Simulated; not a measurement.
# The substitutional impurity C_Ca in CaO (Fm-3m) at charge −1

Wanted: the geometry of C_Ca at charge −1 in CaO (Fm-3m), and the states that it brings. We take a cell of 54 host atoms with 1 Ca taken out and 1 C put in.

Method: plane-wave PAW DFT, r2SCAN; relaxation and single points of a defect supercell at fixed charge in a uniform background.

### Step 1. Set-up

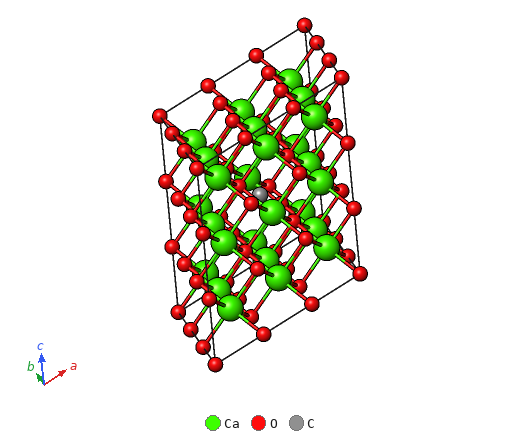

Start, viewed slightly off an axis; calcium green, oxygen red, carbon grey. Bonds to atoms that aren't drawn are left out. Some periodic images of atoms are drawn too.

The cell holds 54 atoms: 26 Ca, 27 O and 1 C. Cell: a = 10.173 Å, b = 10.173 Å, c = 10.173 Å, α = 60.0°, β = 60.0°, γ = 60.0°. It derives from CaO (space group Fm-3m). Nearest the centre at fractional (0.667, 0.667, 0.333): C51 at 0.00 Å, O28 at 2.40 Å, O44 at 2.40 Å, O32 at 2.40 Å, O34 at 2.40 Å, O46 at 2.40 Å, O50 at 2.40 Å, Ca21 at 3.39 Å. The cell carries charge −1.

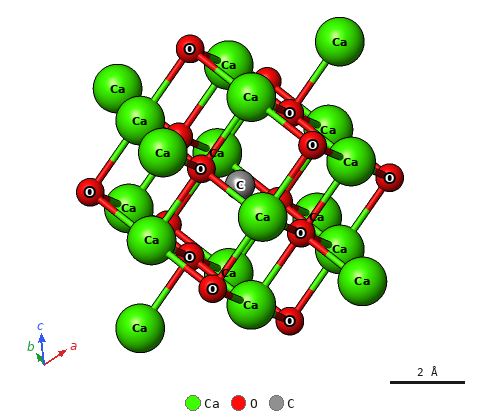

The atoms within 5 Å of the centre.

As a file:

```xyz
54
Lattice="0.0000 7.1931 7.1931 7.1931 0.0000 7.1931 7.1931 7.1931 0.0000" Properties=species:S:1:pos:R:3 pbc="T T T"
Ca    0.0000    0.0000    0.0000
O     2.3977    2.3977    2.3977
Ca    2.3977    2.3977    0.0000
O     4.7954    4.7954    2.3977
Ca    4.7954    4.7954    0.0000
O     7.1931    7.1931    2.3977
Ca    2.3977    0.0000    2.3977
O     4.7954    2.3977    4.7954
Ca    4.7954    2.3977    2.3977
O     7.1931    4.7954    4.7954
Ca    7.1931    4.7954    2.3977
O     9.5908    7.1931    4.7954
Ca    4.7954    0.0000    4.7954
O     7.1931    2.3977    7.1931
Ca    7.1931    2.3977    4.7954
O     9.5908    4.7954    7.1931
Ca    9.5908    4.7954    4.7954
O    11.9885    7.1931    7.1931
Ca    0.0000    2.3977    2.3977
O     2.3977    4.7954    4.7954
Ca    2.3977    4.7954    2.3977
O     4.7954    7.1931    4.7954
Ca    4.7954    7.1931    2.3977
O     7.1931    9.5908    4.7954
Ca    2.3977    2.3977    4.7954
O     4.7954    4.7954    7.1931
Ca    4.7954    4.7954    4.7954
O     7.1931    7.1931    7.1931
Ca    7.1931    7.1931    4.7954
O     9.5908    9.5908    7.1931
Ca    4.7954    2.3977    7.1931
O     7.1931    4.7954    9.5908
Ca    7.1931    4.7954    7.1931
O     9.5908    7.1931    9.5908
Ca    9.5908    7.1931    7.1931
O    11.9885    9.5908    9.5908
Ca    0.0000    4.7954    4.7954
O     2.3977    7.1931    7.1931
Ca    2.3977    7.1931    4.7954
O     4.7954    9.5908    7.1931
Ca    4.7954    9.5908    4.7954
O     7.1931   11.9885    7.1931
Ca    2.3977    4.7954    7.1931
O     4.7954    7.1931    9.5908
Ca    4.7954    7.1931    7.1931
O     7.1931    9.5908    9.5908
Ca    7.1931    9.5908    7.1931
O     9.5908   11.9885    9.5908
Ca    4.7954    4.7954    9.5908
O     7.1931    7.1931   11.9885
C     7.1931    7.1931    9.5908
O     9.5908    9.5908   11.9885
Ca    9.5908    9.5908    9.5908
O    11.9885   11.9885   11.9885
```

Screening for the image-charge correction: ε∞ = 3.85, ε0 = 16.67, computed on the host (DFPT, PBEsol, on the r2SCAN cell), and a cell off the functional's own equilibrium shifts the ionic part.

The cell's shortest repeat is 10.2 Å.

The total moment is held at 1 μB.

### Step 2. Geometry, r2SCAN

Random displacements of about 0.05 Å break the site symmetry at the start, so that the relaxation can reach a distorted minimum if there is one. Forces are taken at one point at (¼, ¼, ¼). The cell holds 1 electron more than the neutral one, with a uniform background that keeps it neutral on the whole. The electron count is odd, so at least one spin is unpaired; this run locks the moment at 1 μB.

The input, qm1_M1.relax/input.yaml:

```yaml
crystal:
  lattice:
    - [0.0, 2.39769239, 2.39769239]
    - [2.39769239, 0.0, 2.39769239]
    - [2.39769239, 2.39769239, 0.0]
  atoms:
    - { symbol: Ca, position: [0.0, 0.0, 0.0] }
    - { symbol: O, position: [0.5, 0.5, 0.5] }
  supercell: [3, 3, 3]
  defects: [{ substitution: { at: 50, symbol: C } }]
total_charge: -1
basis:
  ecutwfc: 500
  xc_grid: 2
hamiltonian:
  xc: r2scan
  pseudopotentials: { kind: paw, paw: { folder: soft_1 } }
kpoints:
  mp_grid: { grid: [1, 1, 1], shift: [0.25, 0.25, 0.25] }
magnetization:
  spin_polarized: true
  initial_magnetization: 1
  spin_locking: { lock_magnetization: hard }
scf:
  occupations: { method: fixed }
  max_iter: 80
output:
  forces: true
  charged_corrections: { epsilon: 3.85, static_epsilon: 16.67 }
relax:
  f_tol: 0.02
  max_steps: 80
  random_displacement: { amplitude: 0.05, seed: 5726 }
checkpoint:
  write: "../qm1_M1.relax.run"
  compress: false
  write_wavefunctions: true
  write_every: 100000
```

Command:

```console
$ dft run input.yaml --threads 4 --pin off --max-ram 15073MiB --backend cpu --events-out ev --progress --plain --runs-dir out
```

Numbers of over 12 decimals in the logs are rounded to 6 here.

What it wrote:

```text
[... repeated set-up lines and file paths are left out, and long positions are rounded to six places ...]
Warning: This run holds its total moment fixed (magnetization.spin_locking.lock_magnetization: hard) and mixes its density by anderson or broyden (scf.mixing.algorithm, typed or taken by auto). [...]
Engine: dft, aarch64-unknown-linux-gnu
Pseudopotentials: kind: paw
Pseudopotential: Ca, paw, valence charge 10, recommended cutoff 500 eV (meta_gga), soft_1/Ca.paw
Pseudopotential: O, paw, valence charge 6, recommended cutoff 500 eV (meta_gga), soft_1/O.paw
Pseudopotential: C, paw, valence charge 4, recommended cutoff 500 eV (meta_gga), soft_1/C.paw
Functional definition: r2SCAN
  parameter k0 = 0.174
  parameter k1 = 0.065
  parameter a1 = 4.9479
  exchange = r2scan_x(k0 = k0, k1 = k1, a1 = a1)
  correlation = r2scan_c
Crystal: 54 atoms, lattice volume = 744.345 Å³
Basis set: ecut = 500 eV, 18883 PW (Γ), exchange–correlation on 150×150×150 points (8 copies of the dense FFT grid, shifted against one another)
Bands: 268, of which v1, the nominal top of the filled ones, is band 214 counted from 1 (213 counted from 0)
Symmetry: 1 space group operations
k-points: 1
Non-local potential: Ca, projectors of the file, l = 0: 3, l = 1: 2, l = 2: 2
Non-local potential: O, projectors of the file, l = 0: 2, l = 1: 2, l = 2: 1
Non-local potential: C, projectors of the file, l = 0: 2, l = 1: 2, l = 2: 1
PAW form: soft (Blöchl's): semilocal exchange-correlation on the pseudo side does not see the compensation charge
PAW frozen core: Ca, regenerated for the run's functional (the file was generated under x = pbe(κ = 0.804, μ = 0.219515), c = pbe(β = 0.066725))
PAW frozen core: O, regenerated for the run's functional (the file was generated under x = pbe(κ = 0.804, μ = 0.219515), c = pbe(β = 0.066725))
PAW frozen core: C, regenerated for the run's functional (the file was generated under x = pbe(κ = 0.804, μ = 0.219515), c = pbe(β = 0.066725))
PAW one-centre angular grid: Ca, 302 points (default); XC on 160 Gauss nodes
PAW one-centre angular grid: O, 302 points (default); XC on 160 Gauss nodes
PAW one-centre angular grid: C, 302 points (default); XC on 219 of its mesh's 2255 points in the sphere
Initial density: superposition of atomic densities (chi_scale 0.1, normalization cell, long waves kept (reshape's long-wave potential 0.29 eV rms))
Starting moments: Σ|m| = 1 μB on 54 of 54 sites
Initial wavefunctions: pseudopotential atomic-orbital guess
Functional: x = r2scan, c = r2scan; τ floored in thin density (d = 2e-4 eV/Å³)
SCF iter   1: F=—  HF=-63057.205499 eV  |F-HF|=—  |Δ(HF+E_count)|=         —  Δρ=4.73e-2 (↑4.73e-2 ↓4.65e-2)  dr2=8.29e1  dr2_τ=4.45e-1  dr2_m=1.06e-2  M=1.000 μB ∫|m|=1.010 μB  β_m=1.20  ethr=3.10e-3  ⟨swp⟩=13.0  Hψ=4048  notcnv=0  defer=98
preconditioner: auto → Resta (q_TF=auto, 2.487 Å⁻¹)  ε∞=3.1  [insulator: Δε(μ)=0.022 eV  Ē_g=18.014 eV  n_scr=180 (ndim 8)  ℏωp=26.4 eV  f_vac=0.000  ε∞_Penn≈3.1]
spin=Collinear: Resta preconditioning applied to the charge; magnetization (m = ρ↑ − ρ↓) channel mixes plain (no charge-response kernel on spin).
SCF iter   2: F=—  HF=-63045.854818 eV  |F-HF|=—  |Δ(HF+E_count)|=    1.14e1  Δρ=1.97e-2 (↑1.97e-2 ↓1.96e-2)  dr2=1.79e1  dr2_τ=2.39e-1  dr2_m=5.08e-4  M=1.000 μB ∫|m|=1.058 μB  β_m=1.20  ethr=3.10e-3  ⟨swp⟩=4.0  Hψ=1242  notcnv=0  defer=103  κ⁻¹=1.0e0(r=1)
SCF iter   3: F=—  HF=-63045.189859 eV  |F-HF|=—  |Δ(HF+E_count)|=   6.65e-1  Δρ=1.88e-2 (↑1.88e-2 ↓1.15e-2)  dr2=5.91e0  dr2_τ=1.59e-1  dr2_m=4.18e-1  M=1.000 μB ∫|m|=1.169 μB  β_m=1.20  ethr=3.10e-3  ⟨swp⟩=5.0  Hψ=765  notcnv=0  defer=92  κ⁻¹=2.2e-1(r=2)
SCF iter   4: F=—  HF=-63046.122322 eV  |F-HF|=—  |Δ(HF+E_count)|=   9.32e-1  Δρ=1.20e-2 (↑1.20e-2 ↓9.59e-3)  dr2=3.25e0  dr2_τ=3.89e-2  dr2_m=5.60e-2  M=1.000 μB ∫|m|=1.139 μB  β_m=1.20  ethr=1.38e-3  ⟨swp⟩=3.0  Hψ=748  notcnv=0  defer=102  κ⁻¹=9.6e-3(r=3)
SCF iter   5: F=—  HF=-63046.507918 eV  |F-HF|=—  |Δ(HF+E_count)|=   3.86e-1  Δρ=6.95e-3 (↑6.95e-3 ↓6.62e-3)  dr2=5.89e-1  dr2_τ=3.26e-2  dr2_m=1.81e-1  M=1.000 μB ∫|m|=1.299 μB  β_m=1.20  ethr=7.61e-4  ⟨swp⟩=5.0  Hψ=1037  notcnv=0  defer=99  κ⁻¹=3.1e-3(r=4)
SCF iter   6: F=—  HF=-63047.060584 eV  |F-HF|=—  |Δ(HF+E_count)|=   5.53e-1  Δρ=3.11e-3 (↑3.11e-3 ↓2.78e-3)  dr2=1.94e-1  dr2_τ=4.06e-3  dr2_m=1.04e-2  M=1.000 μB ∫|m|=1.182 μB  β_m=1.20  ethr=1.38e-4  ⟨swp⟩=3.5  Hψ=832  notcnv=0  defer=104  κ⁻¹=3.1e-3(r=5)
SCF iter   7: F=—  HF=-63047.108414 eV  |F-HF|=—  |Δ(HF+E_count)|=   4.78e-2  Δρ=1.55e-3 (↑1.55e-3 ↓1.46e-3)  dr2=4.58e-2  dr2_τ=8.83e-4  dr2_m=4.96e-4  M=1.000 μB ∫|m|=1.148 μB  β_m=1.20  ethr=4.55e-5  ⟨swp⟩=5.0  Hψ=694  notcnv=0  defer=104  κ⁻¹=3.1e-4(r=6)
SCF iter   8: F=—  HF=-63047.116865 eV  |F-HF|=—  |Δ(HF+E_count)|=   8.45e-3  Δρ=7.79e-4 (↑7.79e-4 ↓6.42e-4)  dr2=8.12e-3  dr2_τ=1.64e-4  dr2_m=3.30e-4  M=1.000 μB ∫|m|=1.144 μB  β_m=1.20  ethr=1.07e-5  ⟨swp⟩=5.0  Hψ=630  notcnv=0  defer=105  κ⁻¹=5.9e-5(r=7)
SCF iter   9: F=—  HF=-63047.121977 eV  |F-HF|=—  |Δ(HF+E_count)|=   5.11e-3  Δρ=5.86e-4 (↑5.86e-4 ↓4.06e-4)  dr2=4.10e-3  dr2_τ=3.79e-5  dr2_m=1.14e-4  M=1.000 μB ∫|m|=1.142 μB  β_m=1.20  ethr=1.90e-6  ⟨swp⟩=3.0  Hψ=727  notcnv=0  defer=105  κ⁻¹=1.0e-5(r=8)
SCF iter  10: F=—  HF=-63047.122758 eV  |F-HF|=—  |Δ(HF+E_count)|=   7.80e-4  Δρ=4.65e-4 (↑4.65e-4 ↓3.28e-4)  dr2=2.25e-3  dr2_τ=1.40e-5  dr2_m=4.40e-5  M=1.000 μB ∫|m|=1.142 μB  β_m=1.20  ethr=9.61e-7  ⟨swp⟩=3.0  Hψ=622  notcnv=0  defer=105  κ⁻¹=5.8e-6(r=8)
SCF iter  11: F=—  HF=-63047.123142 eV  |F-HF|=—  |Δ(HF+E_count)|=   3.84e-4  Δρ=2.62e-4 (↑2.62e-4 ↓2.13e-4)  dr2=9.07e-4  dr2_τ=4.54e-6  dr2_m=1.22e-5  M=1.000 μB ∫|m|=1.141 μB  β_m=1.20  ethr=5.26e-7  ⟨swp⟩=3.5  Hψ=630  notcnv=0  defer=105  κ⁻¹=1.5e-5(r=8)
SCF iter  12: F=—  HF=-63047.123077 eV  |F-HF|=—  |Δ(HF+E_count)|=   6.53e-5  Δρ=1.47e-4 (↑1.47e-4 ↓1.06e-4)  dr2=2.00e-4  dr2_τ=3.13e-6  dr2_m=1.16e-5  M=1.000 μB ∫|m|=1.139 μB  β_m=1.20  ethr=2.12e-7  ⟨swp⟩=3.0  Hψ=774  notcnv=0  defer=105  κ⁻¹=8.6e-6(r=8)
SCF iter  13: F=—  HF=-63047.123193 eV  |F-HF|=—  |Δ(HF+E_count)|=   1.17e-4  Δρ=1.33e-4 (↑1.33e-4 ↓8.24e-5)  dr2=1.47e-4  dr2_τ=1.33e-6  dr2_m=8.51e-6  M=1.000 μB ∫|m|=1.139 μB  β_m=1.20  ethr=4.69e-8  ⟨swp⟩=2.5  Hψ=623  notcnv=0  defer=105  κ⁻¹=3.4e-5(r=8)
SCF iter  14: F=—  HF=-63047.123299 eV  |F-HF|=—  |Δ(HF+E_count)|=   1.06e-4  Δρ=1.03e-4 (↑1.03e-4 ↓6.38e-5)  dr2=9.25e-5  dr2_τ=5.78e-7  dr2_m=3.48e-6  M=1.000 μB ∫|m|=1.139 μB  β_m=1.20  ethr=3.45e-8  ⟨swp⟩=4.0  Hψ=927  notcnv=0  defer=105  κ⁻¹=1.5e-5(r=8)
[...]
relax step  15: F+E_penalty+E_count = -63051.23921741 eV  Δ(F+E_penalty+E_count) = +1.350e-4 eV  max|allowed force component| = 5.250e-2 eV/Å  Δτ_max = 0.0057 Å  (7 SCF iters, rejected (line search))
SCF iter   1: F=—  HF=-63051.237420 eV  |F-HF|=—  |Δ(HF+E_count)|=         —  Δρ=1.84e-4 (↑1.84e-4 ↓1.54e-4)  dr2=4.22e-4  dr2_τ=5.43e-4  dr2_m=4.18e-5  M=1.000 μB ∫|m|=1.108 μB  β_m=1.20  ethr=8.68e-7  ⟨swp⟩=5.0  Hψ=1276  notcnv=0  defer=105
SCF iter   2: F=—  HF=-63051.237956 eV  |F-HF|=—  |Δ(HF+E_count)|=   5.36e-4  Δρ=1.00e-4 (↑1.00e-4 ↓9.71e-5)  dr2=1.55e-4  dr2_τ=2.33e-6  dr2_m=9.48e-7  M=1.000 μB ∫|m|=1.108 μB  β_m=1.20  ethr=9.89e-8  ⟨swp⟩=3.0  Hψ=1000  notcnv=0  defer=105  κ⁻¹=1.0e0(r=1)
SCF iter   3: F=—  HF=-63051.237952 eV  |F-HF|=—  |Δ(HF+E_count)|=   4.48e-6  Δρ=5.92e-5 (↑5.92e-5 ↓5.76e-5)  dr2=4.89e-5  dr2_τ=7.15e-7  dr2_m=1.10e-7  M=1.000 μB ∫|m|=1.108 μB  β_m=1.20  ethr=3.64e-8  ⟨swp⟩=2.0  Hψ=811  notcnv=0  defer=100  κ⁻¹=4.7e-2(r=2)
SCF iter   4: F=—  HF=-63051.239425 eV  |F-HF|=—  |Δ(HF+E_count)|=   1.47e-3  Δρ=1.86e-5 (↑1.86e-5 ↓1.86e-5)  dr2=4.76e-6  dr2_τ=9.46e-8  dr2_m=4.09e-8  M=1.000 μB ∫|m|=1.108 μB  β_m=1.20  ethr=1.15e-8  ⟨swp⟩=2.0  Hψ=811  notcnv=0  defer=100  κ⁻¹=2.8e-3(r=3)
SCF iter   5: F=—  HF=-63051.239427 eV  |F-HF|=—  |Δ(HF+E_count)|=   1.51e-6  Δρ=8.66e-6 (↑8.66e-6 ↓8.15e-6)  dr2=1.25e-6  dr2_τ=2.02e-8  dr2_m=1.35e-8  M=1.000 μB ∫|m|=1.108 μB  β_m=1.20  ethr=1.12e-9  ⟨swp⟩=2.5  Hψ=812  notcnv=0  defer=100  κ⁻¹=6.4e-4(r=4)
SCF iter   6: F=—  HF=-63051.239427 eV  |F-HF|=—  |Δ(HF+E_count)|=   3.21e-7  Δρ=2.61e-6 (↑2.61e-6 ↓2.35e-6)  dr2=1.18e-7  dr2_τ=2.18e-9  dr2_m=5.09e-9  M=1.000 μB ∫|m|=1.108 μB  β_m=1.20  ethr=2.94e-10  ⟨swp⟩=2.5  Hψ=812  notcnv=0  defer=100  κ⁻¹=1.7e-4(r=5)
SCF iter   7: F=-63051.239427 eV  HF=-63051.239427 eV  |F-HF|=1.74e-8  |Δ(HF+E_count)|=   4.04e-8  Δρ=1.53e-6 (↑1.45e-6 ↓1.53e-6)  dr2=3.31e-8  dr2_τ=7.49e-10  dr2_m=1.80e-10  M=1.000 μB ∫|m|=1.108 μB  ethr=2.34e-11  ⟨swp⟩=4.0  Hψ=1481  notcnv=0
SCF 16 converged in 7 iterations: F = -63051.239427 eV  dr2 = 3.31e-8
relax step  16: F+E_penalty+E_count = -63051.23942738 eV  Δ(F+E_penalty+E_count) = -7.500e-5 eV  max|allowed force component| = 3.479e-3 eV/Å  Δτ_max = 0.0021 Å  (7 SCF iters, accepted)
NSCF: frozen V_eff on 1 k-points
the band table was solved once a step of the walk had ended and its energy, with any forces and stress, was formed, with the checks that follow a solve (2512 applications of the Hamiltonian). They found nothing against the state; [...]
iter 1 solved again at ethr=7.75e-12 eV; its pass at ethr=3.10e-3 eV (dr2=3.31e-8 eV) is discarded
SCF iter   1: F=—  HF=-63051.239427 eV  |F-HF|=—  |Δ(HF+E_count)|=         —  Δρ=1.53e-6 (↑1.45e-6 ↓1.53e-6)  dr2=3.31e-8  dr2_τ=7.49e-10  dr2_m=1.80e-10  M=1.000 μB ∫|m|=1.108 μB  β_m=1.20  ethr=7.75e-12  ⟨swp⟩=1.0  Hψ=1494  notcnv=0
SCF iter   2: F=-63051.239427 eV  HF=-63051.239427 eV  |F-HF|=1.17e-8  |Δ(HF+E_count)|=   9.80e-9  Δρ=1.09e-6 (↑1.06e-6 ↓1.09e-6)  dr2=1.77e-8  dr2_τ=3.94e-10  dr2_m=8.00e-11  M=1.000 μB ∫|m|=1.108 μB  ethr=7.75e-12  ⟨swp⟩=3.0  Hψ=1055  notcnv=0
SCF 17 converged in 2 iterations: F = -63051.239427 eV  dr2 = 1.77e-8
NSCF: frozen V_eff on 1 k-points
the band table was solved once a step of the walk had ended and its energy, with any forces and stress, was formed, with the checks that follow a solve (1796 applications of the Hamiltonian). They found nothing against the state; [...]
SCF converged after 2 iterations
Stability not checked: this state was not tested for a lower state beside it, because the mixer in use, unlike msr1, does not test its closes by its own steps (another_mixer; see scf.mixing.algorithm and scf.lower_state_search)
Magnetization: 1.0000 μB (214.0000 up, 213.0000 down)
Absolute magnetization: 1.1111 μB (∫|ρ↑−ρ↓|, with the PAW one-centre terms)
Spin contamination: 0.0058 ħ² per cell (⟨S²⟩ above its minimum at these occupations)
Per-site moments (μB) at R_I (Å): [(-9.750279010178162e-5, 0.919571), (0.00213208, 0.976208), (0.000126696, 0.985607), [... 51 left out ...]
Free energy (F): -63051.239427 eV
Harris-Foulkes:  -63051.239427 eV  (|F-HF|=1.17e-8)
Internal energy: -63051.239427 eV  (E = F + TS)
E sigma→0 (E₀):  -63051.239427 eV
Fermi energy:    9.300226 (↑ 9.300226, ↓ 7.435652) eV
--- Per-component energies (eV) ---
  E_band       = -3047.339021
  E_kinetic    = 11365.336581
  E_local      = -24274.978270  (includes V_loc(G=0)·N_el)
  E_nonlocal   = 3755.225734
  E_hartree    = 8130.511354
  E_xc         = -5328.690075
  E_vxc        = -7587.091840  (∫ρ·V_xc dr)
  E_paw        = -27199.229479  (= ΣΔE_a)
  E_vpaw       = -3033.033489  (= ΣTr[D̂ρ^β])
  E_aug_tail   = 0.007213  (compensation charges beyond the density's cutoff)
  E_vtau       = 466.172257  (kinetic-family band-sum trace: ∫τ·v_τ [+ j·A + Jᵃ·Aᵃ] dr)
  E_ewald      = -29492.797996
  E_core_change = -6.624488  (= ΣΔE_core)
  E_smearing   = -0.000000  (= −TS)
  E_closure    = 0.000000  (closes the sum)
  E_deformation_potential = -18.900712  (in the stress; not in F)
  Σ components = -63051.239427   (vs F -63051.239427, Δ=0.00e0)
--- Forces (eV/Å), atoms counted from 1 ---
  atom   1  Ca     0.00003261     0.00017575     0.00089918
  atom   2  O     -0.00041073     0.00156497     0.00047554
  [... 25 atoms left out ...]
  atom  28  O     -0.00011355    -0.00030992     0.00404737
  [... 3 atoms left out ...]
  atom  32  O     -0.00048729     0.00051989     0.00076245
  atom  33  Ca    -0.00053953     0.00022808    -0.00017052
  atom  34  O      0.00256057     0.00371596    -0.00006834
  atom  35  Ca     0.00054756    -0.00040076    -0.00107184
  [... 8 atoms left out ...]
  atom  44  O     -0.00193147     0.00357978    -0.00008530
  atom  45  Ca    -0.00045123    -0.00050139    -0.00008788
  atom  46  O     -0.00001365    -0.00032284     0.00048496
  [... 3 atoms left out ...]
  atom  50  O     -0.00053840     0.00087109    -0.00017634
  atom  51  C      0.00188023    -0.00190575     0.00024649
  [... 3 atoms left out ...]
  max |Σ_I F_I| component: 3.24e-2 eV/Å
--- Charged-cell corrections in eV (Makov–Payne, q = -1.000 e, ε = 16.670) ---
  F (periodic)     = -63051.239427  (uncorrected; the corrections below are reported, never added to it)
  E_corr1          = +0.137647  (monopole, q²α_M/2εL)
  F Makov-Payne    = -63051.101780  (F + E_corr1; no measured alignment; for a localised charge, not one spread in a band: unchecked)
  no potential alignment in this run, which stands beside a crystal: run the host's input off dft write-host-input, and read the two finished runs by dft place-levels (neither reads a slab, a wire or a sheet, whose cell leaves a vacuum)
--- Band table (eV) ---
  k-point 0 ↑: bands = ["-32.0496", "-32.0409", "-32.0061", "-32.0035", [... 260 left out ...] "15.5542", "15.5791", "15.5882", "15.6396"]
  k-point 0 ↓: bands = ["-32.0482", "-32.0407", "-31.9931", "-31.9905", [... 260 left out ...] "15.5639", "15.5894", "15.5955", "15.6486"]
--- Relaxed structure (16 steps of the walk, 15 accepted, 0 SCFs on fresh bases) ---
  F+E_penalty+E_count = -63051.23942738 eV   max|allowed force component| = 3.479e-3 eV/Å
  atoms:
    - { symbol: Ca, position: [0.004182, -0.000908, 0.000891] }
    - { symbol: O, position: [0.174696, 0.159167, 0.169170] }
    [... 25 atoms left out ...]
    - { symbol: O, position: [0.485298, 0.488349, 0.511652] }
    [... 3 atoms left out ...]
    - { symbol: O, position: [0.493963, 0.840930, 0.159424] }
    - { symbol: Ca, position: [0.324697, 0.652927, 0.346989] }
    - { symbol: O, position: [0.486323, 0.847622, 0.522345] }
    - { symbol: Ca, position: [0.342835, 0.666828, 0.659604] }
    [... 8 atoms left out ...]
    - { symbol: O, position: [0.856604, 0.477444, 0.152519] }
    - { symbol: Ca, position: [0.669386, 0.340667, 0.333104] }
    - { symbol: O, position: [0.846811, 0.487092, 0.513017] }
    [... 3 atoms left out ...]
    - { symbol: O, position: [0.845200, 0.848263, 0.151716] }
    - { symbol: C, position: [0.581867, 0.751428, 0.247820] }
    [... 3 atoms left out ...]
```

It took 10 min on 4 threads of Arm Neoverse V1, shared host; peak memory 3.2 GiB.

[end of part 1 of 2]

[Logs are printed without paths, hosts, clocks, repeated set-up lines and the standing remarks that a program may print on its own settings, such as how far it seeks lower states.]

[Hosts, paths, dates, database ids (printed as entryN), source tags and the programs' standing remarks are cut or masked in the printed files.]

[A defect's name tells the site on which it was built; relaxed atoms can leave that site.]

[For some hosts the program warned that the k-mesh of the response run may be too coarse for force constants and the static dielectric constant; such warnings are not shown here.]
